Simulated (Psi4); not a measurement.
# HF/cc-pVDZ run of SF6 (sulfur hexafluoride)

What is the vertical ionisation energy of SF6 (sulfur hexafluoride) at HF/cc-pVDZ? Input form: a Python script.

The results are computed with Psi4 1.11.

**Experimental background.**

The fluorine K-edge absorption of SF₆ gas was measured by photoion yield, with the photon energy calibrated against the Kγ line of helium-like oxygen. The first resonance, a₁g, lies at 688.448 ± 0.06 eV [1]. Earlier measurements tabulated with it fall within about 0.6 eV on either side [1]. Further peaks follow at 692.082, 694.217 and 696.296 eV, each ± 0.06 eV [1], and a t₂g resonance at 699.446 eV [3]. The middle three are blends, so each maximum is better compared with a simulated band than with a single transition. The accompanying TDDFT spectrum was shifted to match the first resonance [3], and therefore does not test its absolute energy.

For F 1s ionisation, an earlier XPS value of 694.6 eV is quoted beside an edge energy about 2.4 eV higher from the calibrated work [1]. The XPS value is the closer to the usual figure of about 695 eV. If it holds, the 696.296 eV peak lies above the threshold.

Hard X-ray photoelectron spectra of the gas show states with two 1s holes and one electron promoted to an empty valence orbital. Relative to the neutral ground state, the fluorine peaks lie near 1478.5 and 1485.0 eV, and the sulphur peak near 5168.5 eV with a shoulder near 5171.0 eV, all ± 0.7 eV [4]. Relativity raises the sulphur energies appreciably, so a calculation must include it.

Potassium-ion energy loss in K + SF₆ collisions gives vertical electron affinities of −2.77 ± 0.14 and −6.33 ± 0.10 eV from fitted peaks [2]. The second is related to a dissociative attachment resonance near 5.4 eV that yields F⁻, a mismatch of 0.9 eV being considered acceptable [2].

A weak feature at lower energy loss gives 0.95 ± 0.11 eV, attributed to intact SF₆⁻ and found to agree with earlier adiabatic affinities [2]. Its reading as a vertical affinity is doubtful, because the S–F bonds lengthen markedly on attachment. An earlier adiabatic value of 0.32 ± 0.15 eV at 0 K, also quoted there [2], is far below the usual value of about 1.0 eV.

Sources

[1] "A new benchmark of soft X-ray transition energies of Ne, CO2, and SF6: paving a pathway towards ppm accuracy" (2022, doi:10.1140/epjd/s10053-022-00355-0)
[2] "SF6 Negative Ion Formation in Charge Transfer Experiments" (2024, doi:10.3390/molecules29174118)
[3] "A new benchmark of soft X-ray transition energies of Ne, CO$_2$, and SF$_6$: paving a pathway towards ppm accuracy" (2022, arXiv:2203.03725)
[4] "Cationic double K-hole pre-edge states of CS2 and SF6" (2017, doi:10.1038/s41598-017-13607-6)

The runs below aren't set against these values.

## 1. The molecule

SF6: 7 atoms, total charge 0, spin state singlet. As SMILES, `FS(F)(F)(F)(F)F`. The shape is that of a PBE0-D4/def2-TZVP optimisation.

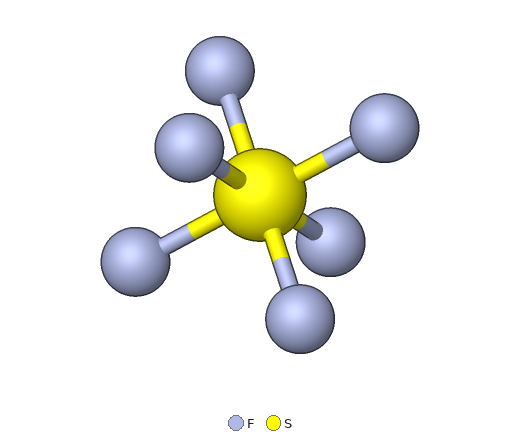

The structure, seen from a chosen angle (fluorine light blue, sulfur yellow).

## 2. The energy at HF/cc-pVDZ

job.py

```python
import psi4

psi4.set_memory(1600000000)
psi4.set_num_threads(1)
psi4.core.set_output_file('psi4.out', False)

molecule = psi4.geometry("""
0 1
F     -0.566040    -1.308390     0.646140
S      0.000000     0.000000     0.000000
F      1.164640     0.012530     1.045590
F     -1.164600    -0.012550    -1.045640
F      0.565990     1.308430    -0.646120
F     -0.879260     0.858880     0.969040
F      0.879260    -0.858900    -0.969010
units angstrom
symmetry c1
""")

psi4.set_options({
    'reference': 'rhf',
    'puream': True,
    'scf_type': 'pk',
})

e, wfn = psi4.energy("hf/cc-pVDZ", return_wfn=True)
print('E =', round(e, 9))
for k, v in sorted(psi4.core.scalar_variables().items()):
    print(f'{k:45s} {v:18.10f}')
```

The run is started by

```bash
$ python job.py
```

psi4.out:

```text
[...]
  Running in c1 symmetry.
[...]
  Nuclear repulsion =  565.564093798421709
[...]
  Multiplicity = 1
[...]
  Nalpha       = 35
  Nbeta        = 35
[...]
    Number of basis functions: 102
[...]
   @RHF iter   1:  -993.71809750631110    5.68459e-01   8.42242e-03 ADIIS/DIIS
[...]
   @RHF iter   7:  -994.00619740675597   -2.88525e-08   2.43754e-07 DIIS
[...]
    Orbital Energies [Eh]
    ---------------------
    Doubly Occupied:
       1A    -92.476020     2A    -26.391647     3A    -26.391646
       4A    -26.391634     5A    -26.391633     6A    -26.391633
       7A    -26.391595     8A     -9.416832     9A     -7.104346
      10A     -7.104346    11A     -7.104346    12A     -1.852972
      13A     -1.719646    14A     -1.719645    15A     -1.719643
      16A     -1.664037    17A     -1.664036    18A     -1.108403
      19A     -0.928773    20A     -0.928773    21A     -0.928772
      22A     -0.833104    23A     -0.833103    24A     -0.833102
      25A     -0.731355    26A     -0.731353    27A     -0.727357
      28A     -0.727356    29A     -0.727356    30A     -0.712261
      31A     -0.712260    32A     -0.712260    33A     -0.680765
      34A     -0.680764    35A     -0.680764
[...]
  @RHF Final Energy:  -994.00619740675597
   => Energetics <=
    Nuclear Repulsion Energy =            565.5640937984217089
    One-Electron Energy =               -2506.9135831652283741
    Two-Electron Energy =                 947.3432919600506921
    Total Energy =                       -994.0061974067559731
[...]
 Multipole Moments:
 ------------------------------------------------------------------------------------
     Multipole            Electronic (a.u.)      Nuclear  (a.u.)        Total (a.u.)
 ------------------------------------------------------------------------------------
 L = 1.  Multiply by 2.5417464519 to convert [e a0] to [Debye]
 Dipole X            :          0.0000104            0.0000021            0.0000125
 Dipole Y            :         -0.0000082            0.0000000           -0.0000082
 Dipole Z            :          0.0000006            0.0000000            0.0000006
 Magnitude           :                                                    0.0000149
[...]
```

On the terminal:

```text
E = -994.006197407
CURRENT ENERGY                                   -994.0061974068
CURRENT REFERENCE ENERGY                         -994.0061974068
DD SOLVATION ENERGY                                 0.0000000000
HF KINETIC ENERGY                                 993.8715951234
HF POTENTIAL ENERGY                             -1987.8777925301
HF TOTAL ENERGY                                  -994.0061974068
HF VIRIAL RATIO                                     2.0001354323
NUCLEAR REPULSION ENERGY                          565.5640937984
ONE-ELECTRON ENERGY                             -2506.9135831652
PCM POLARIZATION ENERGY                             0.0000000000
PE ENERGY                                           0.0000000000
SCF ITERATION ENERGY                             -994.0061974068
SCF ITERATIONS                                      7.0000000000
SCF TOTAL ENERGY                                 -994.0061974068
TWO-ELECTRON ENERGY                               947.3432919601
```

Wall time 12 s (1 thread of AMD EPYC 7B13 (Zen 3), shared host); peak memory 0.49 GiB.

## 3. The doublet cation at the same level

job.py

```python
import psi4

psi4.set_memory(1600000000)
psi4.set_num_threads(1)
psi4.set_output_file('output.dat', False)

molecule = psi4.geometry("""
1 2
F     -0.566040    -1.308390     0.646140
S      0.000000     0.000000     0.000000
F      1.164640     0.012530     1.045590
F     -1.164600    -0.012550    -1.045640
F      0.565990     1.308430    -0.646120
F     -0.879260     0.858880     0.969040
F      0.879260    -0.858900    -0.969010
units angstrom
symmetry c1
""")

options = {'reference': 'uhf', 'puream': True, 'scf_type': 'pk', 'maxiter': 100}
psi4.set_options(options)

e = psi4.energy('hf/cc-pVDZ', molecule=molecule)
print(f'hf/cc-pVDZ energy: {e:.10f} Eh')
for k, v in sorted(psi4.core.scalar_variables().items()):
    print(f'{k:45s} {v:18.10f}')
```

The run is started by

```bash
$ python job.py
```

output.dat:

```text
[...]
  Running in c1 symmetry.
[...]
  Nuclear repulsion =  565.564093798421709
[...]
  Multiplicity = 2
[...]
  Nalpha       = 35
  Nbeta        = 34
[...]
    Number of basis functions: 102
[...]
   @UHF iter   1:  -993.04504096521941    1.24152e+00   8.69306e-03 DIIS/ADIIS
[...]
   @UHF iter  15:  -993.37162936341269   -2.44243e-07   9.54248e-07 DIIS
[...]
   @S^2 Observed:                7.775939904E-01
[...]
    Orbital Energies [Eh]
    ---------------------
    Alpha Occupied:
       1A    -92.758805     2A    -26.742603     3A    -26.742599
       4A    -26.742576     5A    -26.742563     6A    -26.651318
       7A    -26.651313     8A     -9.701292     9A     -7.389029
      10A     -7.389029    11A     -7.387380    12A     -2.161097
      13A     -2.053512    14A     -2.053494    15A     -2.001987
      16A     -1.972916    17A     -1.938831    18A     -1.400149
      19A     -1.239530    20A     -1.239523    21A     -1.196568
      22A     -1.179830    23A     -1.123725    24A     -1.123714
      25A     -1.071744    26A     -1.071729    27A     -1.055175
      28A     -1.049958    29A     -1.044277    30A     -1.006596
      31A     -0.995571    32A     -0.975294    33A     -0.975292
      34A     -0.960100    35A     -0.960095
[...]
  @UHF Final Energy:  -993.37162936341269
   => Energetics <=
    Nuclear Repulsion Energy =            565.5640937984217089
    One-Electron Energy =               -2486.4479404664889444
    Two-Electron Energy =                 927.5122173046545413
    Total Energy =                       -993.3716293634126941
  UHF NO Occupations:
  HONO-2 :   33  A 1.9956778
  HONO-1 :   34  A 1.9956766
  HONO-0 :   35  A 1.0000000
  LUNO+0 :   36  A 0.0043234
  LUNO+1 :   37  A 0.0043222
[...]
 Multipole Moments:
 ------------------------------------------------------------------------------------
     Multipole            Electronic (a.u.)      Nuclear  (a.u.)        Total (a.u.)
 ------------------------------------------------------------------------------------
 L = 1.  Multiply by 2.5417464519 to convert [e a0] to [Debye]
 Dipole X            :          0.0000103            0.0000021            0.0000124
 Dipole Y            :          0.0000004            0.0000000            0.0000004
 Dipole Z            :         -0.0000011            0.0000000           -0.0000011
 Magnitude           :                                                    0.0000124
[...]
```

The script printed:

```text
hf/cc-pVDZ energy: -993.3716293634 Eh
CURRENT ENERGY                                   -993.3716293634
CURRENT REFERENCE ENERGY                         -993.3716293634
DD SOLVATION ENERGY                                 0.0000000000
HF KINETIC ENERGY                                 993.0746482595
HF POTENTIAL ENERGY                             -1986.4462776229
HF TOTAL ENERGY                                  -993.3716293634
HF VIRIAL RATIO                                     2.0002990521
NUCLEAR REPULSION ENERGY                          565.5640937984
ONE-ELECTRON ENERGY                             -2486.4479404665
PCM POLARIZATION ENERGY                             0.0000000000
PE ENERGY                                           0.0000000000
SCF ITERATION ENERGY                             -993.3716293634
SCF ITERATIONS                                     15.0000000000
SCF TOTAL ENERGY                                 -993.3716293634
TWO-ELECTRON ENERGY                               927.5122173047
```

Wall time 13 s (1 thread of AMD EPYC 7B13 (Zen 3), shared host); peak memory 0.5 GiB.

## 4. Summary of results

Level: HF/cc-pVDZ.

| quantity | value |
| --- | --- |
| singlet SF6: total energy | -994.00620 Eh |
| singlet SF6: dipole moment | 0.00 D |
| singlet SF6: HOMO energy | -18.52 eV |
| singlet SF6: LUMO energy | 3.86 eV |
| singlet SF6: HOMO–LUMO gap | 22.38 eV |
| doublet cation: total energy | -993.37163 Eh |
| doublet cation: HOMO energy (highest over α and β) | -23.31 eV |
| doublet cation: LUMO energy (lowest over α and β) | -16.02 eV |
| doublet cation: ⟨S²⟩ | 0.778 |
| vertical ionisation energy (to the doublet cation) | 17.267 eV |

The vertical ionisation energy comes to 17.27 eV (398 kcal/mol). The negative HOMO energy of the first species, 18.52 eV, lies 1.26 eV above that difference.
